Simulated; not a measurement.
# Charge state −2 of V_Ga in GaP (F-43m)

Wanted: the geometry of V_Ga at charge −2 in GaP (F-43m), and the states that it brings. We take a cell of 54 host atoms with 1 Ga taken out.

Calculated with an electronic-structure code; plane-wave PAW DFT, r2SCAN and HSE06; relaxation and single points of a defect supercell at fixed charge in a uniform background.

## (1) The starting structure

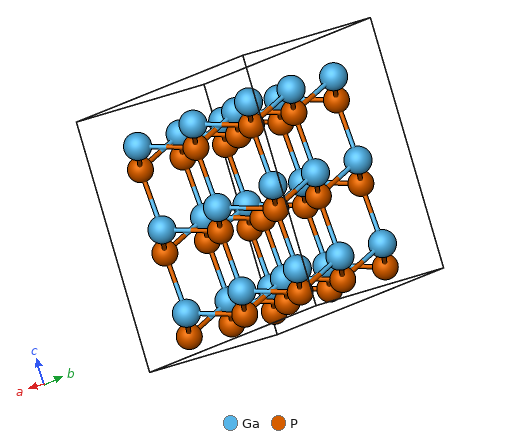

The cell as given, slightly off an axis (gallium blue, phosphorus orange).

The cell holds 53 atoms: 26 Ga and 27 P. Cell: a = 11.565 Å, b = 11.565 Å, c = 11.565 Å, α = 60.0°, β = 60.0°, γ = 60.0°. It derives from GaP (space group F-43m). Nearest the centre at fractional (0.667, 0.333, 0.667): P28 at 2.36 Å, P24 at 2.36 Å, P40 at 2.36 Å, P22 at 2.36 Å, Ga41 at 3.85 Å, Ga37 at 3.85 Å, Ga43 at 3.85 Å, Ga5 at 3.85 Å. The cell carries charge −2.

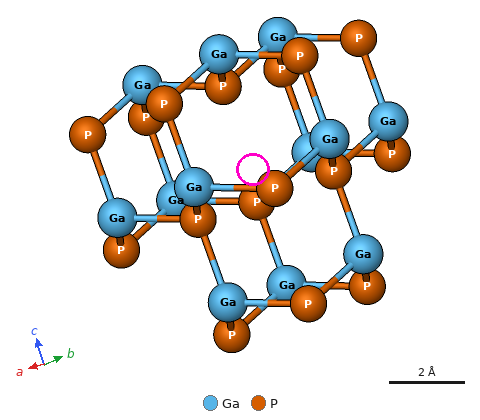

The atoms within 5 Å of the centre. A ring marks the centre wherever it is empty.

As a file:

```xyz
53
Lattice="0.0000 8.1774 8.1774 8.1774 0.0000 8.1774 8.1774 8.1774 0.0000" Properties=species:S:1:pos:R:3 pbc="T T T"
Ga    0.0000    0.0000    0.0000
P     4.0887    4.0887    4.0887
Ga    2.7258    2.7258    0.0000
P     6.8145    6.8145    4.0887
Ga    5.4517    5.4517    0.0000
P     9.5404    9.5404    4.0887
Ga    2.7258    0.0000    2.7258
P     6.8145    4.0887    6.8145
Ga    5.4516    2.7258    2.7258
P     9.5403    6.8145    6.8145
Ga    8.1774    5.4517    2.7258
P    12.2662    9.5404    6.8145
Ga    5.4517    0.0000    5.4517
P     9.5404    4.0887    9.5404
Ga    8.1774    2.7258    5.4517
P    12.2662    6.8145    9.5404
Ga   10.9033    5.4517    5.4517
P    14.9920    9.5404    9.5404
Ga    0.0000    2.7258    2.7258
P     4.0887    6.8145    6.8145
Ga    2.7258    5.4516    2.7258
P     6.8145    9.5403    6.8145
Ga    5.4517    8.1774    2.7258
P     9.5404   12.2662    6.8145
Ga    2.7258    2.7258    5.4516
P     6.8145    6.8145    9.5403
Ga    5.4516    5.4516    5.4516
P     9.5403    9.5403    9.5403
Ga    8.1774    8.1774    5.4516
P    12.2662   12.2662    9.5403
Ga    5.4517    2.7258    8.1774
P     9.5404    6.8145   12.2662
Ga    8.1774    5.4516    8.1774
P    12.2662    9.5403   12.2662
Ga   10.9033    8.1774    8.1774
P    14.9920   12.2662   12.2662
Ga    0.0000    5.4517    5.4517
P     4.0887    9.5404    9.5404
Ga    2.7258    8.1774    5.4517
P     6.8145   12.2662    9.5404
Ga    5.4517   10.9033    5.4517
P     9.5404   14.9920    9.5404
Ga    2.7258    5.4517    8.1774
P     6.8145    9.5404   12.2662
Ga    5.4516    8.1774    8.1774
P     9.5403   12.2662   12.2662
P    12.2662   14.9920   12.2662
Ga    5.4517    5.4517   10.9033
P     9.5404    9.5404   14.9920
Ga    8.1774    8.1774   10.9033
P    12.2662   12.2662   14.9920
Ga   10.9033   10.9033   10.9033
P    14.9920   14.9920   14.9920
```

Screening for the image-charge correction: ε∞ = 10.68, ε0 = 12.72, computed on the host (DFPT, PBEsol).

The cell's shortest repeat is 11.6 Å.

The run is spin-polarised, with the moment locked to 1 μB.

## (2) Relaxation, r2SCAN

Random displacements of about 0.05 Å break the site symmetry at the start, so that the relaxation can reach a distorted minimum if there is one. Forces are taken on a 2×2×2 shifted mesh. The cell holds 2 electrons more than the neutral one, with a uniform background that keeps it neutral on the whole. The electron count is odd, so at least one spin is unpaired; this run locks the moment at 1 μB.

File qm2_M1.relax/input.yaml:

```yaml
crystal:
  lattice:
    - [0.0, 2.7258125, 2.7258125]
    - [2.7258125, 0.0, 2.7258125]
    - [2.7258125, 2.7258125, 0.0]
  atoms:
    - { symbol: Ga, position: [0.0, 0.0, 0.0] }
    - { symbol: P, position: [0.75, 0.75, 0.75] }
  supercell: [3, 3, 3]
  defects: [{ vacancy: 46 }]
total_charge: -2
basis:
  ecutwfc: 500
  xc_grid: 2
hamiltonian:
  xc: r2scan
  pseudopotentials: { kind: paw, paw: { folder: soft_1 } }
kpoints:
  mp_grid: { grid: [2, 2, 2], shift: [0.5, 0.5, 0.5] }
magnetization:
  spin_polarized: true
  initial_magnetization: 1
  spin_locking: { lock_magnetization: hard }
scf:
  occupations: { method: fixed }
  max_iter: 60
output:
  forces: true
  charged_corrections:
    epsilon: 10.68
    static_epsilon: 12.72
    defect_position: [0.666667, 0.333333, 0.666667]
relax:
  f_tol: 0.02
  max_steps: 60
  random_displacement: { amplitude: 0.05, seed: 2685 }
checkpoint:
  write: "../qm2_M1.relax.run"
  compress: false
  write_wavefunctions: true
  write_every: 100000
```

Started as:

```bash
$ dft run input.yaml --threads 32 --pin off --max-ram 84787MiB --backend cuda --events-out ev --progress --plain --runs-dir out --max-vram 78GiB
```

Numbers of over 12 decimals in the logs are rounded to 6 here.

Output:

```text
[... repeated set-up lines and file paths are left out, and long positions are rounded to six places ...]
Warning: This run holds its total moment fixed (magnetization.spin_locking.lock_magnetization: hard) and mixes its density by anderson or broyden (scf.mixing.algorithm, typed or taken by auto). [...]
Engine: dft, aarch64-unknown-linux-gnu
Pseudopotentials: kind: paw
Pseudopotential: Ga, paw, valence charge 13, recommended cutoff 500 eV (meta_gga), soft_1/Ga.paw
Pseudopotential: P, paw, valence charge 5, recommended cutoff 500 eV (meta_gga), soft_1/P.paw
Functional definition: r2SCAN
  parameter k0 = 0.174
  parameter k1 = 0.065
  parameter a1 = 4.9479
  exchange = r2scan_x(k0 = k0, k1 = k1, a1 = a1)
  correlation = r2scan_c
[...]
Crystal: 53 atoms, lattice volume = 1093.658 Å³
Basis set: ecut = 500 eV, 27725 PW (Γ), exchange–correlation on 180×180×180 points (8 copies of the dense FFT grid, shifted against one another)
Bands: 291, of which v1, the nominal top of the filled ones, is band 238 counted from 1 (237 counted from 0)
Symmetry: 1 space group operations
k-points: 4 of 8 (time reversal used)
Non-local potential: Ga, projectors of the file, l = 0: 2, l = 1: 2, l = 2: 3, l = 3: 1
Non-local potential: P, projectors of the file, l = 0: 2, l = 1: 2, l = 2: 1
PAW form: soft (Blöchl's): semilocal exchange-correlation on the pseudo side does not see the compensation charge
PAW frozen core: Ga, regenerated for the run's functional (the file was generated under x = pbe(κ = 0.804, μ = 0.219515), c = pbe(β = 0.066725))
PAW frozen core: P, regenerated for the run's functional (the file was generated under x = pbe(κ = 0.804, μ = 0.219515), c = pbe(β = 0.066725))
PAW one-centre angular grid: Ga, 590 points (default); XC on 160 Gauss nodes
PAW one-centre angular grid: P, 302 points (default); XC on 160 Gauss nodes
Initial density: superposition of atomic densities (chi_scale 0.1, normalization cell)
Starting moments: Σ|m| = 1 μB on 53 of 53 sites
Initial wavefunctions: pseudopotential atomic-orbital guess
[...]
Functional: x = r2scan, c = r2scan; τ floored in thin density (d = 2e-4 eV/Å³)
SCF iter   1: F=—  HF=-119054.769191 eV  |Δ(HF+E_count)|=         —  Δρ=2.29e-2 (↑2.29e-2 ↓2.24e-2)  dr2=2.75e1  dr2_τ=1.44e-1  dr2_m=4.34e-2  M=1.000 μB ∫|m|=1.020 μB  Hψ=7682
preconditioner: auto → Resta (q_TF=auto, 2.374 Å⁻¹)  ε∞=4.2  [insulator: Δε(μ)=0.024 eV  Ē_g=13.706 eV  n_scr=258 (ndim 8)  ℏωp=24.5 eV  f_vac=0.000  ε∞_Penn≈4.2]
spin=Collinear: Resta preconditioning applied to the charge; magnetization (m = ρ↑ − ρ↓) channel mixes plain (no charge-response kernel on spin).
SCF iter   2: F=—  HF=-119052.873803 eV  |Δ(HF+E_count)|=    1.90e0  Δρ=1.72e-2 (↑1.72e-2 ↓1.71e-2)  dr2=1.28e1  dr2_τ=1.59e-2  dr2_m=2.78e-3  M=1.000 μB ∫|m|=1.183 μB  Hψ=4225  κ⁻¹=1.0e0(r=1)
[...]
SCF iter  13: F=—  HF=-119053.472820 eV  |Δ(HF+E_count)|=   3.33e-3  Δρ=4.99e-4 (↑4.69e-4 ↓4.99e-4)  dr2=1.48e-2  dr2_τ=4.74e-5  dr2_m=7.93e-4  M=1.000 μB ∫|m|=1.163 μB  Hψ=4012
Mixer restart at iter 13: flushing history
SCF iter  14: F=—  HF=-119053.473750 eV  |Δ(HF+E_count)|=   9.29e-4  Δρ=4.68e-4 (↑2.98e-4 ↓4.68e-4)  dr2=1.14e-2  dr2_τ=2.50e-5  dr2_m=4.16e-4  M=1.000 μB ∫|m|=1.160 μB  Hψ=2938  κ⁻¹=1.0e0(r=1)
[...]
SCF iter  19: F=—  HF=-119053.478971 eV  |Δ(HF+E_count)|=   1.18e-4  Δρ=9.49e-4 (↑1.80e-4 ↓9.49e-4)  dr2=3.48e-2  dr2_τ=1.02e-4  dr2_m=2.39e-3  M=1.000 μB ∫|m|=1.163 μB  Hψ=2299
Mixer restart at iter 19: flushing history
SCF iter  20: F=—  HF=-119053.487864 eV  |Δ(HF+E_count)|=   8.89e-3  Δρ=1.16e-3 (↑2.88e-4 ↓1.16e-3)  dr2=7.78e-2  dr2_τ=7.36e-5  dr2_m=2.17e-3  M=1.000 μB ∫|m|=1.161 μB  Hψ=3479
[...]
SCF iter  36: F=-119053.476670 eV  HF=-119053.476670 eV  |Δ(HF+E_count)|=   1.21e-8  Δρ=3.26e-6 (↑1.11e-6 ↓3.26e-6)  dr2=4.39e-7  dr2_τ=1.16e-9  dr2_m=2.85e-8  M=1.000 μB ∫|m|=1.160 μB  Hψ=4436
at 3 of the mixer's solves, the last at iteration 20, it left a direction of its history that read negative out of its fit and stepped the other way along it
SCF 1 converged in 36 iterations: F = -119053.476670 eV  dr2 = 4.39e-7
[...]
relax step   1: F+E_penalty+E_count = -119053.47667018 eV  Δ(F+E_penalty+E_count) = +0.000e0 eV  max|allowed force component| = 1.219e0 eV/Å  Δτ_max = 0.0000 Å  (36 SCF iters, dr2 threshold 1.00e-5 eV, accepted)
[... the SCF cycles and remarks between the steps are left out from here to the last step ...]
relax step   2: F+E_penalty+E_count = -119054.64531507 eV  Δ(F+E_penalty+E_count) = -1.169e0 eV  max|allowed force component| = 4.501e-1 eV/Å  Δτ_max = 0.1944 Å  (10 SCF iters, dr2 threshold 9.29e-5 eV, accepted)
relax step   3: F+E_penalty+E_count = -119054.73353392 eV  Δ(F+E_penalty+E_count) = -8.822e-2 eV  max|allowed force component| = 7.172e-2 eV/Å  Δτ_max = 0.0281 Å  (11 SCF iters, dr2 threshold 1.27e-5 eV, accepted)
[...]
SCF 4 converged in 12 iterations: F = -119054.740148 eV  dr2 = 1.53e-8
relax step   4: F+E_penalty+E_count = -119054.74014788 eV  Δ(F+E_penalty+E_count) = -6.614e-3 eV  max|allowed force component| = 1.907e-2 eV/Å  Δτ_max = 0.0133 Å  (12 SCF iters, accepted)
[...]
SCF iter   2: F=-119054.740148 eV  HF=-119054.740148 eV  |Δ(HF+E_count)|=   6.90e-9  Δρ=4.82e-7 (↑4.47e-7 ↓4.82e-7)  dr2=1.04e-8  dr2_τ=2.39e-11  dr2_m=5.70e-11  M=1.000 μB ∫|m|=1.139 μB  Hψ=4917
SCF 5 converged in 2 iterations: F = -119054.740148 eV  dr2 = 1.04e-8
[...]
NSCF: frozen V_eff on 4 k-points
the band table was solved once a step of the walk had ended and its energy, with any forces and stress, was formed, with the checks that follow a solve (8407 applications of the Hamiltonian). They found nothing against the state; [...]
SCF converged after 2 iterations
Stability not checked: this state was not tested for a lower state beside it, because the mixer in use, unlike msr1, does not test its closes by its own steps (another_mixer; see scf.mixing.algorithm and scf.lower_state_search)
Magnetization: 1.0000 μB (238.0000 up, 237.0000 down)
Absolute magnetization: 1.1416 μB (∫|ρ↑−ρ↓|, with the PAW one-centre terms)
Spin contamination: 0.0056 ħ² per cell (⟨S²⟩ above its minimum at these occupations)
Per-site moments (μB) at R_I (Å): [(-3.8676337570294567e-5, 0.973632), (0.028653, 0.973926), (3.338832914119025e-5, 0.973456), [... 6 left out ...]
Free energy (F): -119054.740148 eV
Harris-Foulkes:  -119054.740148 eV  (|F-HF|=5.38e-9)
Internal energy: -119054.740148 eV  (E = F + TS)
E sigma→0 (E₀):  -119054.740148 eV
Fermi energy:    7.079765 (↑ 6.816473, ↓ 7.079765) eV
--- Per-component energies (eV) ---
  E_band       = -1859.715730
  E_kinetic    = 4760.974370
  E_local      = -44616.753594  (includes V_loc(G=0)·N_el)
  E_nonlocal   = -1501.406590
  E_hartree    = 26911.204845
  E_xc         = -3349.330363
  E_vxc        = -3284.677260  (∫ρ·V_xc dr)
  E_paw        = -67463.900448  (= ΣΔE_a)
  E_vpaw       = -11197.932215  (= ΣTr[D̂ρ^β])
  E_aug_tail   = 0.000820  (compensation charges beyond the density's cutoff)
  E_vtau       = 157.669071  (kinetic-family band-sum trace: ∫τ·v_τ [+ j·A + Jᵃ·Aᵃ] dr)
  E_ewald      = -33776.096749
  E_core_change = -19.432439  (= ΣΔE_core)
  E_smearing   = -0.000000  (= −TS)
  E_closure    = 0.000000  (closes the sum)
  E_deformation_potential = -26.369657  (in the stress; not in F)
  Σ components = -119054.740148   (vs F -119054.740148, Δ=0.00e0)
--- Forces (eV/Å), atoms counted from 1 ---
  atom   1  Ga    -0.00508169     0.00720994     0.00623415
  atom   2  P      0.00135337    -0.00293744     0.00188808
  [... 2 atoms left out ...]
  atom   5  Ga     0.01329053    -0.00424168    -0.00398985
  [... 1 atom left out ...]
  [... 47 more lines of this table ...]
  max |Σ_I F_I| component: 6.02e-4 eV/Å
--- Charged-cell corrections in eV (Makov–Payne, q = -2.000 e, ε = 12.720) ---
  F (periodic)     = -119054.740148  (uncorrected; the corrections below are reported, never added to it)
  E_corr1          = +0.634708  (monopole, q²α_M/2εL)
  F Makov-Payne    = -119054.105440  (F + E_corr1; no measured alignment; for a localised charge, not one spread in a band: unchecked)
  no potential alignment in this run, which stands beside a crystal: run the host's input off dft write-host-input, and read the two finished runs by dft place-levels (neither reads a slab, a wire or a sheet, whose cell leaves a vacuum)
--- Band table (eV; the first three rows and the last of 8) ---
  k-point 0 ↑: bands = ["-8.5723", "-8.5712", "-8.5699", "-8.5559", "-8.5513", "-8.5342", "-8.5317", "-8.5311", "-8.5298", "-8.5207", [... rest cut ...]
  k-point 1 ↑: bands = ["-8.5749", "-8.5716", "-8.5689", "-8.5565", "-8.5501", "-8.5355", "-8.5332", "-8.5297", "-8.5283", "-8.5204", [... rest cut ...]
--- Relaxed structure (4 steps of the walk, 4 accepted, 0 SCFs on fresh bases) ---
  F+E_penalty+E_count = -119054.74014788 eV   max|allowed force component| = 1.907e-2 eV/Å
  atoms:
    - { symbol: Ga, position: [-0.000942, 0.000719, -0.001388] }
    - { symbol: P, position: [0.249511, 0.249598, 0.249250] }
    [... 2 atoms left out ...]
    - { symbol: Ga, position: [-0.002618, 0.008667, 0.662609] }
    [... 1 atom left out ...]
  [... 47 more lines of this table ...]
```

The job ended after 21 s (1 × NVIDIA GB200 with 32 threads of Arm Neoverse V2, shared host; peak memory 5 GiB).

Step by step:

| step | energy less that of the first step (eV) | largest force component (eV/Å) |
| --- | --- | --- |
| 1 | 0.0000 | 1.2192 |
| 2 | -1.1686 | 0.4501 |
| 3 | -1.2569 | 0.0717 |
| 4 | -1.2635 | 0.0191 |

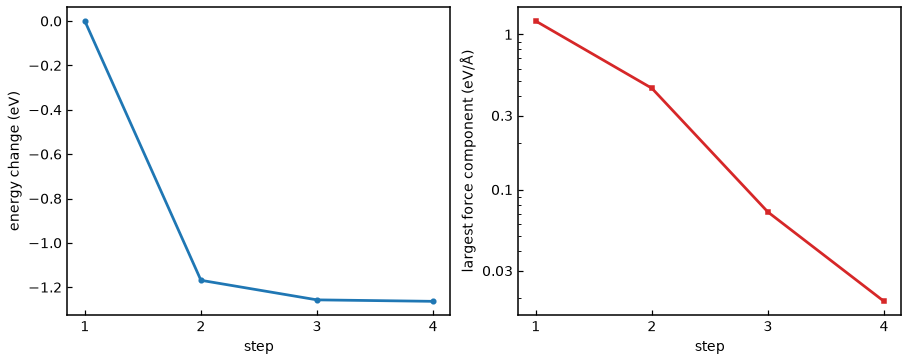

Energy and largest force along the relaxation.

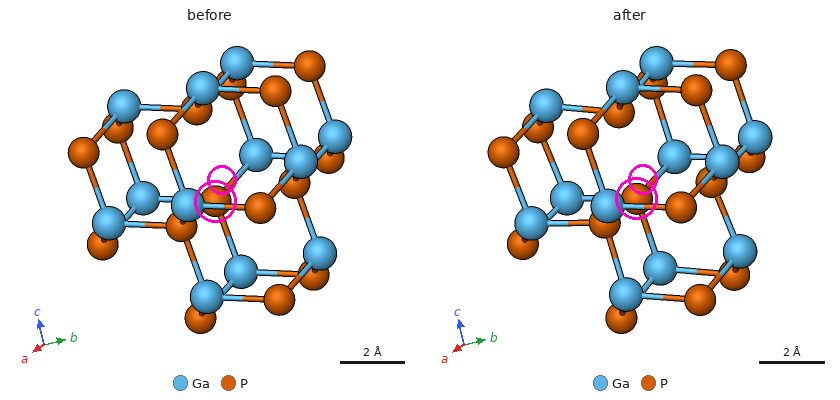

Before and after: the atoms that start within 5 Å of the centre. P22, which moves most, is ringed if it is among them. A ring with no atom in it marks the empty centre.

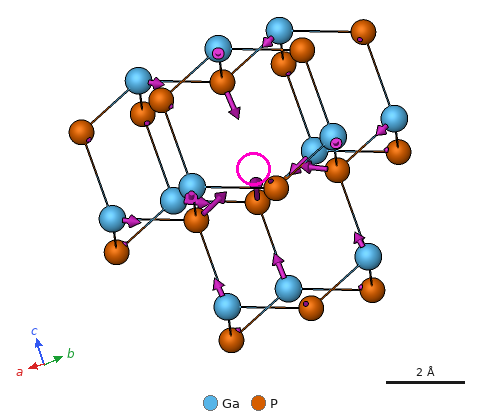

Displacements in the relaxation from the typed sites near the centre, exaggerated, the mean shift taken out; the longest in the cell stands for 0.22 Å. A ring marks the centre wherever it is empty.

The atoms that moved most (Å, from the sites as typed, ahead of the random displacement, the mean shift of all atoms taken out):

| atom | dx | dy | dz | length |
| --- | --- | --- | --- | --- |
| P22 | 0.129 | 0.123 | 0.123 | 0.217 |
| P40 | 0.102 | -0.091 | -0.091 | 0.164 |
| P24 | -0.067 | -0.078 | 0.084 | 0.133 |
| P28 | -0.065 | 0.086 | -0.076 | 0.132 |
| Ga45 | 0.060 | 0.064 | -0.084 | 0.121 |
| Ga41 | 0.061 | -0.080 | 0.063 | 0.119 |
| Ga29 | -0.086 | 0.060 | 0.054 | 0.118 |
| Ga11 | -0.066 | -0.047 | -0.041 | 0.091 |

The largest force component ends at 0.0191 eV/Å, within the tolerance of 0.02 eV/Å. The energy fell by 1.26 eV, counted from the randomly displaced start.

Neighbours of the ideal centre at the end:

| atom | distance (Å) |
| --- | --- |
| P22 | 2.149 |
| P40 | 2.197 |
| P28 | 2.223 |
| P24 | 2.228 |
| Ga45 | 3.772 |
| Ga41 | 3.775 |
| Ga29 | 3.779 |
| Ga50 | 3.780 |
| Ga9 | 3.785 |
| Ga35 | 3.788 |
| Ga5 | 3.790 |
| Ga11 | 3.790 |
| Ga37 | 3.791 |
| Ga25 | 3.795 |
| Ga52 | 3.797 |
| Ga43 | 3.799 |

(Part 1 of 2 ends here.)

[Logs are printed without paths, hosts, clocks, repeated set-up lines and the standing remarks that a program may print on its own settings, such as how far it seeks lower states.]

[Hosts, paths, dates, database ids (printed as entryN), source tags and the programs' standing remarks are cut or masked in the printed files.]

[A defect's name tells the site on which it was built; relaxed atoms can leave that site.]

[For some hosts the program warned that the k-mesh of the response run may be too coarse for force constants and the static dielectric constant; such warnings are not shown here.]
